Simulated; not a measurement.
# CrSe₂: spin-wave dispersion

CrSe₂ (space group P3̄m1, No. 164), a = 3.528 Å and c = 5.773 Å. Magnons computed with PBE in FLEUR, from exchange couplings between the atomic moments.

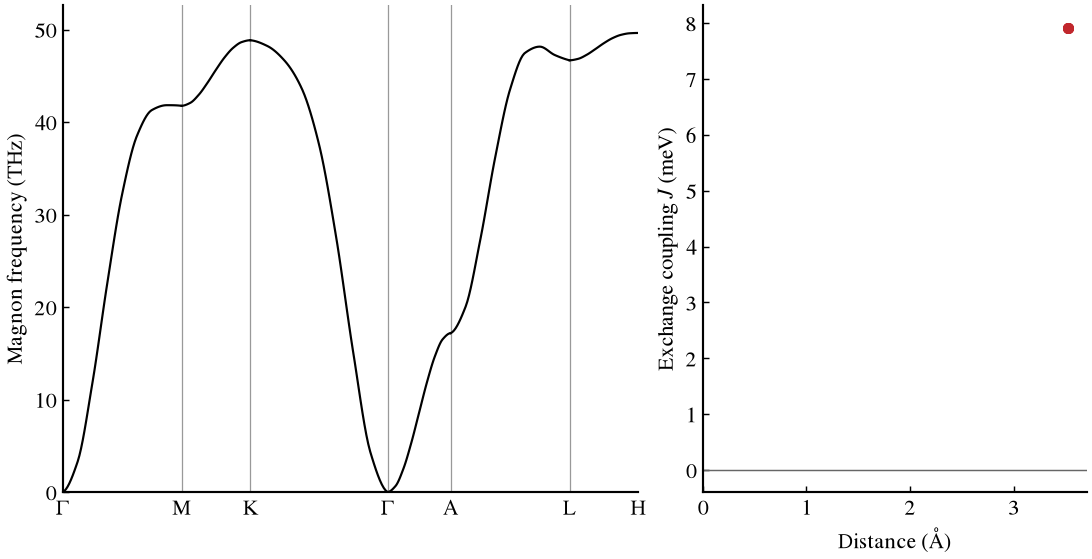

The order computed is ferromagnetic, with moments of 2.57 μB on Cr. The one branch reaches up to 49.63 THz, at H. From Γ towards M the energy starts as the square of the wavevector, as it should in a ferromagnet. The right-hand panel shows the strongest couplings. The largest, 7.9 meV between Cr atoms 3.53 Å apart, favours parallel moments. Energies are minus the sum of J e·e′ over all pairs, each counted twice, with unit vectors e. The calculation is adiabatic: no gap from magnetic anisotropy, and no damping, which in a metal can wash out the upper branches.

Measured cost of this study's runs, whether or not they are used above (FLEUR, CrSe2, 3 atoms), all on 4 MPI ranks of Arm Neoverse V1, shared host:

| run | level | k-mesh | q-mesh | runs | wall time |
| --- | --- | --- | --- | --- | --- |
| SCF | PBE, LAPW, spin-polarised | 6×6×6 | – | 1 | 2 min |
| force theorem on a stored density | PBE, LAPW, spin-orbit | 12×12×6 | – | 2 | 1.9 to 3.3 min each |
| force theorem on a stored density | PBE, LAPW | 8×8×4 | 4×4×2 | 1 | 4.2 min |
| force theorem on a stored density | PBE, LAPW | 8×8×4 | – | 1 | 5.8 min |

Each time is that of one step. Some steps read the files of earlier runs, which need not all be listed here.
